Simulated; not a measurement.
# The (111) face of bcc Na (12-atom slab): surface electronic structure, part 3 of 3

Aim: the bands that angle-resolved photoemission would see on the (111) face of bcc Na (12-atom slab), and the vacuum level.

DFT, PBEsol, plane-wave PAW, default files, scalar-relativistic.

So far, work function, upper face (eV): step 2 (relaxing the atoms) 2.64; step 3 (layer-resolved bands, DOS and potential) 2.64.

### Step 4. Before relaxation

The unrelaxed cell shows how much of the result comes from relaxation.

The input, input.yaml:

```yaml
crystal:
  lattice:
    - [6.0556624741, 0.0, 0.0]
    - [3.027831237, 5.2443575393, 0.0]
    - [0.0, 0.0, 26.5971761897]
  atoms:
    - { symbol: Na, position: [0.0, 0.0, 0.755613154] }
    - { symbol: Na, position: [0.333333333, 0.333333333, 0.709138035] }
    - { symbol: Na, position: [0.666666667, 0.666666667, 0.662662916] }
    - { symbol: Na, position: [0.0, 0.0, 0.616187797] }
    - { symbol: Na, position: [0.333333333, 0.333333333, 0.569712678] }
    - { symbol: Na, position: [0.666666667, 0.666666667, 0.523237559] }
    - { symbol: Na, position: [0.0, 0.0, 0.476762441] }
    - { symbol: Na, position: [0.333333333, 0.333333333, 0.430287322] }
    - { symbol: Na, position: [0.666666667, 0.666666667, 0.383812203] }
    - { symbol: Na, position: [0.0, 0.0, 0.337337084] }
    - { symbol: Na, position: [0.333333333, 0.333333333, 0.290861965] }
    - { symbol: Na, position: [0.666666667, 0.666666667, 0.244386846] }
kpoints:
  mp_grid: { grid: [6, 6, 1] }
scf:
  occupations: { method: fermi_dirac, width: 0.05 }
  n_extra_bands: 28
hamiltonian:
  xc: pbesol
  pseudopotentials: { kind: paw }
output:
  forces: true
  write_potential: true
  volumetric_format: []
  efg: { contact_densities: true }
  dos:
    projected: true
    de: 0.05
    e_range: [-30, 12]
    method: { smearing: { sigma: 0.15, scheme: gaussian } }
  eigenstates:
    kpoints:
      - [-0.33333333, 0.33333333, 0.0]
      - [-0.375, 0.3125, 0.0]
      - [-0.41666667, 0.29166667, 0.0]
      - [-0.45833333, 0.27083333, 0.0]
      - [0.5, 0.25, 0.0]
      - [0.45833333, 0.22916667, 0.0]
      # [... 30 more points ...]
      - [-0.375, 0.25, 0.0]
      - [-0.35416667, 0.29166667, 0.0]
    e_range: [-8.0, 4.0]
    unfold:
      supercell_matrix: [[1, 0, 0], [0, 1, 0], [0, 0, 1]]
      layers:
        axis: 3
        edges: [0.093995, 0.360575, 0.383811, 0.616189, 0.639424, 0.906004]
```

Command:

```
> dft run input.yaml --threads 4 --pin off --max-ram 12288MiB --backend cpu --events-out ev --progress --plain --runs-dir out
```

Numbers of over 12 decimals in the logs are rounded to 6 here.

Log:

```text
[...]
Crystal: 12 atoms, lattice volume = 844.675 Å³
Basis set: ecut = 420 eV, 16475 PW (Γ), exchange–correlation on 90×90×360 points (8 copies of the dense FFT grid, shifted against one another)
Bands: 82, of which v1, the nominal top of the filled ones, is band 54 counted from 1 (53 counted from 0)
Symmetry: 12 space group operations
[...]
k-points: 7 of 36
[...]
SCF iter   1: F=—  HF=-17709.306662 eV  |F-HF|=—  |Δ(HF+E_count)|=         —  Δρ=1.77e-3  dr2=3.67e-1  ethr=1.77e-3  ⟨swp⟩=9.6  Hψ=3209  notcnv=0  defer=70
[...]
SCF iter   7: F=-17709.258737 eV  HF=-17709.258737 eV  |F-HF|=3.25e-8  |Δ(HF+E_count)|=   9.02e-8  Δρ=2.22e-6  dr2=3.13e-8  ethr=9.26e-11  ⟨swp⟩=21.4  Hψ=4582  notcnv=0
SCF 1 converged in 7 iterations: F = -17709.258737 eV  dr2 = 3.13e-8
[...]
SCF converged after 7 iterations
Free energy (F): -17709.258737 eV
[...]
Internal energy: -17709.200512 eV  (E = F + TS)
E sigma→0 (E₀):  -17709.229624 eV
Entropy (-TS):   -0.058225 eV (-4.852 meV/atom)
Fermi energy:    -0.291543 eV
[...]
--- Forces (eV/Å), atoms counted from 1 ---
  atom   1  Na    -0.00000000     0.00000000    -0.10613122
  atom   2  Na    -0.00000000     0.00000000    -0.06625026
  atom   3  Na     0.00000000    -0.00000000     0.05685969
  atom   4  Na     0.00000000    -0.00000000     0.01474212
  atom   5  Na     0.00000000     0.00000000    -0.00783498
  atom   6  Na    -0.00000000     0.00000000    -0.00263426
  atom   7  Na     0.00000000    -0.00000000     0.00263426
  atom   8  Na     0.00000000     0.00000000     0.00783498
  atom   9  Na    -0.00000000     0.00000000    -0.01474212
  atom  10  Na    -0.00000000     0.00000000    -0.05685969
  atom  11  Na     0.00000000    -0.00000000     0.06625026
  atom  12  Na     0.00000000    -0.00000000     0.10613122
  max |Σ_I F_I| component: 1.39e-17 eV/Å
[...]
atom   1  Na V_zz =    +0.115460   η = 0.0000   by run symmetry: allowed
            electrostatic potential = -968.688113 V   contact ρ = 5878.571290 e/Å³
  atom   2  Na V_zz =    +0.226910   η = 0.0000   by run symmetry: allowed
            electrostatic potential = -969.063985 V   contact ρ = 5878.515836 e/Å³
  atom   3  Na V_zz =    +0.035896   η = 0.0000   by run symmetry: allowed
            electrostatic potential = -969.139135 V   contact ρ = 5878.121628 e/Å³
  atom   4  Na V_zz =    -0.132806   η = 0.0000   by run symmetry: allowed
            electrostatic potential = -969.224515 V   contact ρ = 5878.055878 e/Å³
  atom   5  Na V_zz =    +0.032955   η = 0.0000   by run symmetry: allowed
            electrostatic potential = -969.235247 V   contact ρ = 5878.245980 e/Å³
  atom   6  Na V_zz =    -0.044388   η = 0.0000   by run symmetry: allowed
            electrostatic potential = -969.254595 V   contact ρ = 5878.150067 e/Å³
  atom   7  Na V_zz =    -0.044388   η = 0.0000   by run symmetry: allowed
            electrostatic potential = -969.254595 V   contact ρ = 5878.150067 e/Å³
  atom   8  Na V_zz =    +0.032955   η = 0.0000   by run symmetry: allowed
            electrostatic potential = -969.235247 V   contact ρ = 5878.245980 e/Å³
  atom   9  Na V_zz =    -0.132806   η = 0.0000   by run symmetry: allowed
            electrostatic potential = -969.224515 V   contact ρ = 5878.055878 e/Å³
  atom  10  Na V_zz =    +0.035896   η = 0.0000   by run symmetry: allowed
            electrostatic potential = -969.139135 V   contact ρ = 5878.121628 e/Å³
  atom  11  Na V_zz =    +0.226910   η = 0.0000   by run symmetry: allowed
            electrostatic potential = -969.063985 V   contact ρ = 5878.515836 e/Å³
  atom  12  Na V_zz =    +0.115460   η = 0.0000   by run symmetry: allowed
            electrostatic potential = -968.688113 V   contact ρ = 5878.571290 e/Å³
--- Band table (eV; the first three rows and the last of 7) ---
  k-point 0: bands = [... 50 lower, -2.2615, -1.4331, -0.5147, 0.4238, 1.2829, 1.8237, 1.8237, 1.8377, ... 24 higher]
  k-point 1: bands = [... 50 lower, -2.1085, -1.2825, -0.3673, 0.4615, 0.5663, 0.8297, 1.1293, 1.3801, ... 24 higher]
  k-point 2: bands = [... 50 lower, -1.6531, -0.8828, -0.8102, -0.4844, 0.0722, 0.1653, 0.7089, 0.9041, ... 24 higher]
  k-point 6: bands = [... 50 lower, -1.4593, -1.1011, -1.0803, -1.0803, -0.4592, -0.4381, -0.4381, 0.3750, ... 24 higher]
```

It took 44 s on 4 threads of Arm Neoverse V1, shared host; peak memory 2.3 GiB.

Numbers from this step:

```yaml
free_energy: -17709.2587 eV
energy_at_zero_smearing: -17709.2296 eV
smearing_term_ts: 0.05823 eV
fermi_energy: -0.2915 eV
share_of_occupied_states_in_no_projected_shell: 0.0059 of the occupied states in the window
dos_at_the_fermi_level: 7.622 states/eV/cell
work_function_upper_face: 2.650 eV
work_function_lower_face: 2.650 eV
```

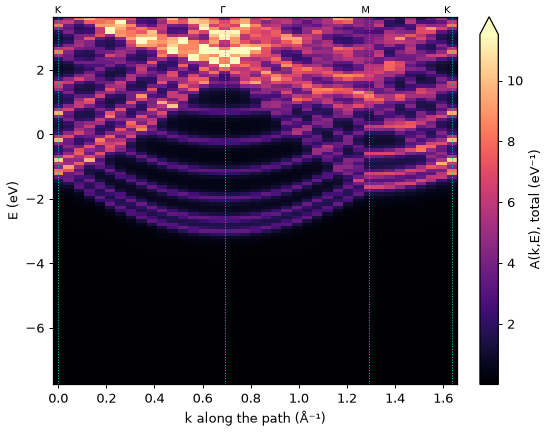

A(k,E), total over k along the path and E. Zero: Fermi level.

Peaks of A(k,E) at the labelled points: for each region the eleven nearest the zero at most, each over 6 % of that point's highest, and the highest may be left out; weight and spread sum the levels within three half widths or 0.3 eV, so near peaks share levels. Peaks of the spectral function, the first 40 of 87 rows:

| point | weight on | E (eV) | A (1/eV) | weight near the peak | rms spread of levels (eV) |
| --- | --- | --- | --- | --- | --- |
| K | total | -1.16 | 10.23 | 3 | 0.005 |
| K | total | -0.8 | 10.39 | 3 | 0.01 |
| K | total | -0.16 | 9.929 | 3 | 0.01 |
| K | total | 0.68 | 9.673 | 3 | 0.017 |
| K | total | 1.56 | 7.571 | 3 | 0.074 |
| K | total | 2.54 | 8.479 | 3 | 0.044 |
| K | total | 3.38 | 8.232 | 3 | 0.048 |
| K | top | -1.16 | 1.514 | 0.402 | 0.005 |
| K | top | -0.8 | 3.112 | 0.932 | 0.01 |
| K | top | -0.16 | 3.114 | 0.947 | 0.01 |
| K | top | 0.68 | 2.807 | 0.868 | 0.017 |
| K | top | 1.58 | 2.548 | 1.002 | 0.073 |
| K | top | 2.54 | 2.902 | 1.023 | 0.043 |
| K | top | 3.38 | 2.533 | 0.925 | 0.048 |
| K | middle | -1.18 | 6.216 | 1.91 | 0.005 |
| K | middle | -0.8 | 2.87 | 0.749 | 0.01 |
| K | middle | -0.16 | 3.468 | 1.047 | 0.01 |
| K | middle | 0.68 | 3.565 | 1.112 | 0.016 |
| K | middle | 1.56 | 1.747 | 0.692 | 0.075 |
| K | middle | 2.54 | 2.322 | 0.844 | 0.045 |
| K | middle | 3.38 | 1.775 | 0.63 | 0.047 |
| Γ | total | -3 | 3.417 | 1 | 0 |
| Γ | total | -2.62 | 3.499 | 1 | 0 |
| Γ | total | -1.98 | 3.349 | 1 | 0 |
| Γ | total | -1.14 | 3.347 | 1 | 0 |
| Γ | total | -0.22 | 3.361 | 1 | 0 |
| Γ | total | 0.72 | 3.453 | 1 | 0 |
| Γ | total | 1.58 | 4.006 | 1 | 0 |
| Γ | total | 2.12 | 14.36 | 4 | 0.007 |
| Γ | total | 2.48 | 18.27 | 6 | 0.053 |
| Γ | total | 3.08 | 18.52 | 6 | 0.035 |
| Γ | total | 3.42 | 7.917 | 2 | 0.035 |
| Γ | top | -3 | 0.491 | 0.129 | 0 |
| Γ | top | -2.62 | 1.063 | 0.314 | 0 |
| Γ | top | -1.98 | 1.088 | 0.329 | 0 |
| Γ | top | -1.14 | 0.935 | 0.279 | 0 |
| Γ | top | -0.22 | 1.076 | 0.323 | 0 |
| Γ | top | 0.72 | 1.214 | 0.36 | 0 |
| Γ | top | 1.58 | 1.133 | 0.302 | 0 |
| Γ | top | 2.12 | 2.163 | 0.529 | 0.007 |

The DOS has structure finer than the step of the table below, so its rows give means over 2.5 eV, whole bins alone (the curve runs from -27.4 to 4.42 eV). Peaks (eV: height): total -24.88: 181; Na 3s -0.97: 6.11, -0.68: 6.33, -0.07: 7.67, 0.72: 5.34; Na 3p* 1.82: 7.76, 2.83: 13.0, 3.83: 12.3; Na 2p -24.88: 181.

* holds the states left over by the projection beside any projected weight of its own. The DOS by E, zero at the Fermi level; means over each step; values in states/eV/cell:

| E (eV) | total | Na 3s | Na 3p* | Na 2p |
| --- | --- | --- | --- | --- |
| -25.0 | 28.8 | 0.0114 | 0 | 28.8 |
| -22.5 | 0 | 0 | 0 | 0 |
| -20.0 | 0 | 0 | 0 | 0 |
| -17.5 | 0 | 0 | 0 | 0 |
| -15.0 | 0 | 0 | 0 | 0 |
| -12.5 | 0 | 0 | 0 | 0 |
| -10.0 | 0 | 0 | 0 | 0 |
| -7.5 | 0 | 0 | 0 | 0 |
| -5.0 | 0 | 0 | 0 | 0 |
| -2.5 | 2.02 | 2.00 | 0.0238 | 0 |
| 0.0 | 6.54 | 4.98 | 1.56 | 0 |
| 2.5 | 10.4 | 1.82 | 8.54 | 0 |

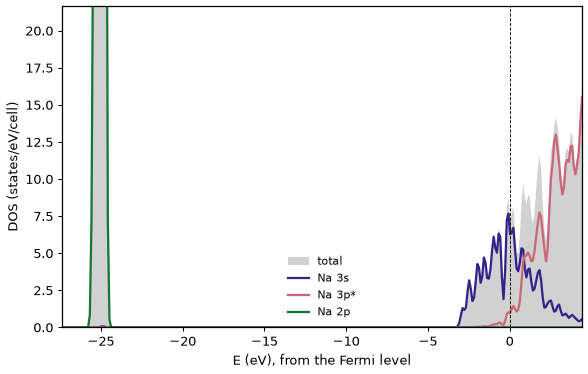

DOS against E. The peaks of deep states run off the scale.

Maxima picked by a test of local sharpness, so broad peaks and shoulders can be missing; peaks within 0.45 eV of a curve's cut are left out. Valence peaks, by row:

| photon energy (eV) | binding energy (eV) | height (% of the maximum within 13 eV) | main shell | its share (%) |
| --- | --- | --- | --- | --- |
| 21.2 | 0.75 | 100 | Na 3s | 98.49 |
| 21.2 | 0.2 | 93.5 | Na 3s | 96.35 |
| 60 | 25.1 | 11056 | Na 2p | 100 |
| 60 | 0.75 | 100 | Na 3s | 76.84 |
| 60 | 0.2 | 97.85 | Na 3s | 74.62 |
| 150 | 25.05 | 11344 | Na 2p | 100 |
| 150 | 0.75 | 100 | Na 3s | 76.91 |
| 150 | 0.2 | 95.46 | Na 3s | 74.87 |
| 1487 | 24.95 | 1618 | Na 2p | 99.99 |
| 1487 | 0.75 | 100 | Na 3s | 96.72 |
| 1487 | 0.2 | 90.96 | Na 3s | 96.24 |
| 5950 | 24.95 | 393.3 | Na 2p | 99.96 |
| 5950 | 0.75 | 100 | Na 3s | 99.2 |
| 5950 | 0.2 | 90.36 | Na 3s | 99.08 |

The planar mean, electrostatic potential oscillates, so the rows of the table below give means over windows of 2 Å about each position, cut where the curve ends. Its maxima inside the range that stand out by 2 % of the span (Å: eV): 7.1: -0.0963, 8.4: -0.0739, 9.6: -0.0368, 10.8: -0.0143, 12.1: -0.00883, 13.3: 0.00806, 14.5: -0.00883, 15.8: -0.0143, 17.0: -0.0368, 18.2: -0.0739, 19.5: -0.0963. Its minima: 6.5: -1.31, 7.7: -1.46, 9.0: -1.43, 10.2: -1.43, 11.4: -1.36, 12.7: -1.39, 13.9: -1.39, 15.2: -1.36, 16.4: -1.43, 17.6: -1.43, 18.9: -1.46, 20.1: -1.31.

From the Fermi level. Table of planar mean, electrostatic potential by z; means over each step:

| z (Å) | planar mean, electrostatic potential (eV) |
| --- | --- |
| 0 | 2.65 |
| 2 | 2.65 |
| 4 | 2.54 |
| 6 | 0.504 |
| 8 | -0.754 |
| 10 | -0.692 |
| 12 | -0.824 |
| 14 | -0.605 |
| 16 | -0.779 |
| 18 | -0.802 |
| 20 | -0.267 |
| 22 | 2.36 |
| 24 | 2.64 |
| 26 | 2.65 |

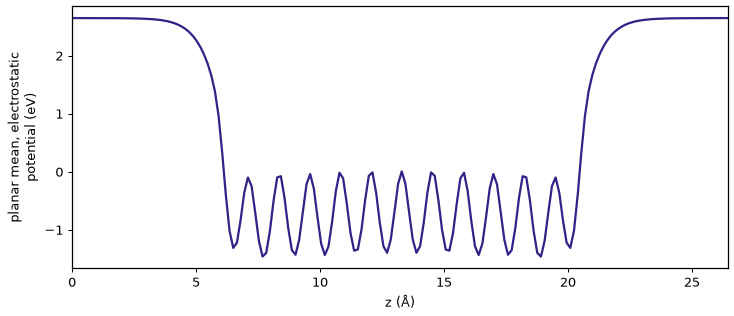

Planar mean, electrostatic potential, plotted against z.

Spectra as before, but with a recipe of its own (widths, and in some runs the light), which changes peak heights and what is resolved: Gaussian 0.35 eV, Lorentzian 0.05 eV plus 0.08 times the binding energy, unpolarised light, analyser at 90°, emission 60° from the normal, Fermi edge at 300 K; some photon energies differ too.

Levels are drawn here with a half width of 0.1 eV, so heights of A(k,E) don't compare between steps with other widths.

Side by side:

| quantity | this run | base run | difference |
| --- | --- | --- | --- |
| work function, upper face (eV) | 2.6495 | 2.641 | 0.00850 |
| work function, lower face (eV) | 2.6495 | 2.641 | 0.00850 |
| DOS at the Fermi level (states/eV/cell) | 7.6217 | 8.1523 | -0.531 |

### Step 5. Other settings

This step: DFT, PBEsol, plane-wave PAW, default files, scalar-relativistic; changed: scf.occupations.method = "methfessel_paxton", scf.occupations.width = 0.1, basis.ecutwfc = "51.4 Ry".

Some settings are changed to see whether the read-outs move.

The input, input.yaml:

```yaml
crystal:
  lattice:
    - [6.0556624741, 0.0, 0.0]
    - [3.027831237, 5.2443575393, 0.0]
    - [0.0, 0.0, 26.5971761897]
  atoms:
    - { symbol: Na, position: [0.0, 0.0, 0.7408818214] }
    - { symbol: Na, position: [0.3333333333, 0.3333333333, 0.7003503724] }
    - { symbol: Na, position: [0.6666666667, 0.6666666667, 0.663739941] }
    - { symbol: Na, position: [0.0, 0.0, 0.610262847] }
    - { symbol: Na, position: [0.3333333333, 0.3333333333, 0.569712678] }
    - { symbol: Na, position: [0.6666666667, 0.6666666667, 0.523237559] }
    - { symbol: Na, position: [0.0, 0.0, 0.476762441] }
    - { symbol: Na, position: [0.3333333333, 0.3333333333, 0.430287322] }
    - { symbol: Na, position: [0.6666666667, 0.6666666667, 0.389737153] }
    - { symbol: Na, position: [0.0, 0.0, 0.336260059] }
    - { symbol: Na, position: [0.3333333333, 0.3333333333, 0.2996496276] }
    - { symbol: Na, position: [0.6666666667, 0.6666666667, 0.2591181786] }
kpoints:
  mp_grid: { grid: [6, 6, 1] }
scf:
  occupations: { method: methfessel_paxton, width: 0.1 }
  n_extra_bands: 27
hamiltonian:
  xc: pbesol
  pseudopotentials: { kind: paw }
output:
  forces: true
  write_potential: true
  volumetric_format: []
  dos:
    projected: true
    de: 0.05
    e_range: [-30, 12]
    method: { smearing: { sigma: 0.15, scheme: gaussian } }
basis:
  ecutwfc: "51.4 Ry"
```

Log:

```text
[...]
Crystal: 12 atoms, lattice volume = 844.675 Å³
Basis set: ecut = 699.332627 eV, 35341 PW (Γ), exchange–correlation on 108×108×480 points (8 copies of the dense FFT grid, shifted against one another)
Bands: 81, of which v1, the nominal top of the filled ones, is band 54 counted from 1 (53 counted from 0)
Symmetry: 12 space group operations
[...]
k-points: 7 of 36
[...]
SCF iter   1: F=—  HF=-17709.330634 eV  |F-HF|=—  |Δ(HF+E_count)|=         —  Δρ=1.89e-3  dr2=3.56e-1  ethr=1.77e-3  ⟨swp⟩=13.7  Hψ=3694  notcnv=0  defer=14
[...]
SCF iter   9: F=-17709.288013 eV  HF=-17709.288013 eV  |F-HF|=5.70e-9  |Δ(HF+E_count)|=   2.22e-8  S|Δr|=    0.00e0  Δρ=4.89e-7  dr2=1.26e-8  ethr=9.26e-11  ⟨swp⟩=19.6  Hψ=4347  notcnv=0
SCF 1 converged in 9 iterations: F = -17709.288013 eV  dr2 = 1.26e-8
[...]
SCF converged after 9 iterations
Stability not checked: this state was not tested for a lower state beside it, because cold or Methfessel-Paxton smearing, or corrected tetrahedra, fill the levels in a way that the test cannot read (fill_not_monotonic; see scf.lower_state_search)
Free energy (F): -17709.288013 eV
[...]
Internal energy: -17709.284768 eV  (E = F + TS)
E sigma→0 (E₀):  -17709.287201 eV
Entropy (-TS):   -0.003245 eV (-0.270 meV/atom)
Fermi energy:    -0.272085 eV
[...]
--- Forces (eV/Å), atoms counted from 1 ---
  atom   1  Na    -0.00000000     0.00000000    -0.00076910
  atom   2  Na     0.00000000    -0.00000000     0.01409116
  atom   3  Na     0.00000000     0.00000000     0.00692622
  atom   4  Na     0.00000000    -0.00000000     0.01118050
  atom   5  Na    -0.00000000     0.00000000    -0.09924464
  atom   6  Na     0.00000000    -0.00000000     0.02830197
  atom   7  Na    -0.00000000     0.00000000    -0.02830197
  atom   8  Na     0.00000000    -0.00000000     0.09924464
  atom   9  Na    -0.00000000     0.00000000    -0.01118050
  atom  10  Na    -0.00000000     0.00000000    -0.00692622
  atom  11  Na    -0.00000000     0.00000000    -0.01409116
  atom  12  Na     0.00000000    -0.00000000     0.00076910
  max |Σ_I F_I| component: 7.59e-18 eV/Å
--- Band table (eV; the first three rows and the last of 7) ---
  k-point 0: bands = [... 50 lower, -2.2916, -1.3821, -0.3986, 0.5854, 1.4769, 1.7356, 1.7356, 1.7565, ... 23 higher]
  k-point 1: bands = [... 50 lower, -2.1384, -1.2315, -0.2519, 0.3863, 0.7092, 0.7516, 1.0484, 1.3784, ... 23 higher]
  k-point 2: bands = [... 50 lower, -1.6826, -0.9369, -0.7790, -0.5724, 0.1135, 0.2011, 0.6292, 0.9599, ... 23 higher]
  k-point 6: bands = [... 50 lower, -1.5347, -1.1962, -1.1600, -1.1600, -0.4746, -0.4741, -0.4741, 0.4140, ... 23 higher]
```

Run time: 23 s. Hardware: 4 threads; peak memory 3.3 GiB.

This step gave:

```
free energy                                    : -17709.2880 eV
energy at zero smearing                        : -17709.2872 eV
smearing term TS                               : 0.003245 eV
Fermi energy                                   : -0.2721 eV
share of occupied states in no projected shell : 0.0062 of the occupied states in the window
DOS at the Fermi level                         : 8.293 states/eV/cell
work function, upper face                      : 2.642 eV
work function, lower face                      : 2.642 eV
```

Simulated valence spectra by photon energy, shown to 13 eV, since a deeper line would dwarf them at some energies; the 100 % can be that line's tail at the edge; this run's widths, added to any smearing of the DOS itself: Gaussian 0.15 eV, Lorentzian 0.05 eV plus 0.05 an eV of depth. Intensity against binding energy, zero at the Fermi level; values in % of the maximum within 13 eV:

| binding energy (eV) | 21.2 eV | 40.8 eV | 1253.6 eV | 1486.7 eV | 5414.7 eV |
| --- | --- | --- | --- | --- | --- |
| 0 | 57.2 | 57.4 | 58.1 | 58.0 | 57.8 |
| 2 | 47.2 | 37.6 | 54.1 | 54.4 | 56.0 |
| 4 | 0.744 | 2.36 | 2.94 | 2.57 | 1.28 |
| 6 | 0.170 | 2.34 | 2.75 | 2.29 | 0.654 |
| 8 | 0.0772 | 2.81 | 3.29 | 2.70 | 0.659 |
| 10 | 0.0443 | 3.56 | 4.16 | 3.41 | 0.783 |
| 12 | - | 4.70 | 5.51 | 4.51 | 1.01 |

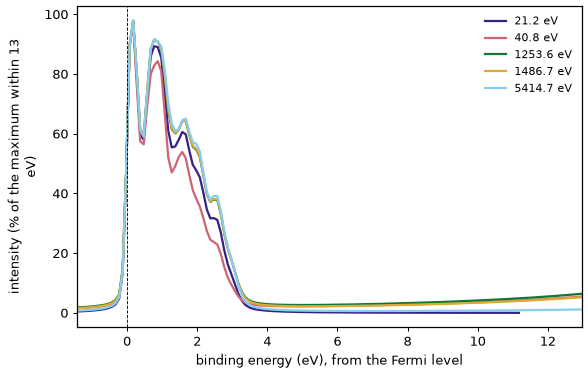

Intensity, plotted against binding energy.

Maxima picked by a test of local sharpness, so broad peaks and shoulders can be missing; peaks within 0.45 eV of a curve's cut are left out. Valence peaks, by row:

| photon energy (eV) | binding energy (eV) | height (% of the maximum within 13 eV) | main shell | its share (%) |
| --- | --- | --- | --- | --- |
| 21.2 | 2.5 | 31.9 | Na 3s | 99.81 |
| 21.2 | 1.6 | 61.04 | Na 3s | 99.6 |
| 21.2 | 0.75 | 89.34 | Na 3s | 99.05 |
| 21.2 | 0.15 | 100 | Na 3s | 97.47 |
| 40.8 | 25.2 | 1749 | Na 2p | 99.99 |
| 40.8 | 1.6 | 53.95 | Na 3s | 96.37 |
| 40.8 | 0.9 | 84.59 | Na 3s | 96.65 |
| 40.8 | 0.15 | 100 | Na 3s | 93.52 |
| 1254 | 25 | 2011 | Na 2p | 99.99 |
| 1254 | 2.55 | 38.38 | Na 3s | 95.17 |
| 1254 | 1.65 | 64.99 | Na 3s | 97.3 |
| 1254 | 0.75 | 91.64 | Na 3s | 98.07 |
| 1254 | 0.15 | 100 | Na 3s | 97.93 |
| 1487 | 25 | 1644 | Na 2p | 99.99 |
| 1487 | 2.55 | 38.59 | Na 3s | 96.08 |
| 1487 | 1.65 | 65.11 | Na 3s | 97.8 |
| 1487 | 0.75 | 91.7 | Na 3s | 98.43 |
| 1487 | 0.15 | 100 | Na 3s | 98.31 |
| 5415 | 24.95 | 359.8 | Na 2p | 99.93 |
| 5415 | 2.55 | 39.77 | Na 3s | 99.17 |
| 5415 | 1.65 | 65.64 | Na 3s | 99.53 |
| 5415 | 0.75 | 91.85 | Na 3s | 99.66 |
| 5415 | 0.15 | 100 | Na 3s | 99.63 |

Spectra as before, but with a recipe of its own (widths, and in some runs the light), which changes peak heights and what is resolved: Gaussian 0.15 eV, Lorentzian 0.05 eV plus 0.05 times the binding energy, linear light, analyser at 0°, emission 75° from the normal, Fermi edge at 77 K; some photon energies differ too.

Side by side:

| quantity | this run | base run | difference |
| --- | --- | --- | --- |
| work function, upper face (eV) | 2.6421 | 2.641 | 0.00110 |
| work function, lower face (eV) | 2.6421 | 2.641 | 0.00110 |
| DOS at the Fermi level (states/eV/cell) | 8.2925 | 8.1523 | 0.140 |

The work function move by 0.00 eV at most against the base run, so this change doesn't matter for them.

### Step 6. What came out

```json
{
 "work function": "2.64 eV"
}
```

The Fermi level of the (111) face of bcc Na (12-atom slab) lies 2.64 eV below the vacuum. No level with weight over 0.3 between −3.0 and 3.0 eV at the labelled points has over 36 % of its weight in the top region and under 6 % in the middle, the test used here for a surface state; levels near these limits can still be surface states of a thicker slab. At 21.2 eV the valence spectrum has its highest listed peaks within 10.8 eV at 0.1 eV (Na 3s), 0.8 eV (Na 3s), 0.9 eV (Na 3s), 1.6 eV (Na 3s) and 1.9 eV (Na 3s). At 1486.7 eV the valence spectrum has its highest listed peaks within 13 eV at 0.1 eV (Na 3s), 0.8 eV (Na 3s), 0.9 eV (Na 3s), 1.6 eV (Na 3s) and 1.9 eV (Na 3s), and the deeper Na 2p line at 24.9 eV is higher still (without the spin–orbit splitting that a measurement shows). The shell named is the one with most of the intensity, cross sections included, not always the one with most states there. With the starting positions, the work function stays within 0.02 eV. The slab's own atoms span 12.8 Å, so bulk bands appear as a few quantum-well levels, and states of the two faces can mix.

[Logs are printed without paths, hosts, clocks, repeated set-up lines and the standing remarks that a program may print on its own settings, such as how far it seeks lower states.]

[Hosts, paths, dates, database ids (printed as entryN), source tags and the programs' standing remarks are cut or masked in the printed files.]

[Maps of the electrostatic potential energy from the program leave out the sawtooth potential of an applied field or a dipole correction, so their vacuum need not be flat; work functions include it.]
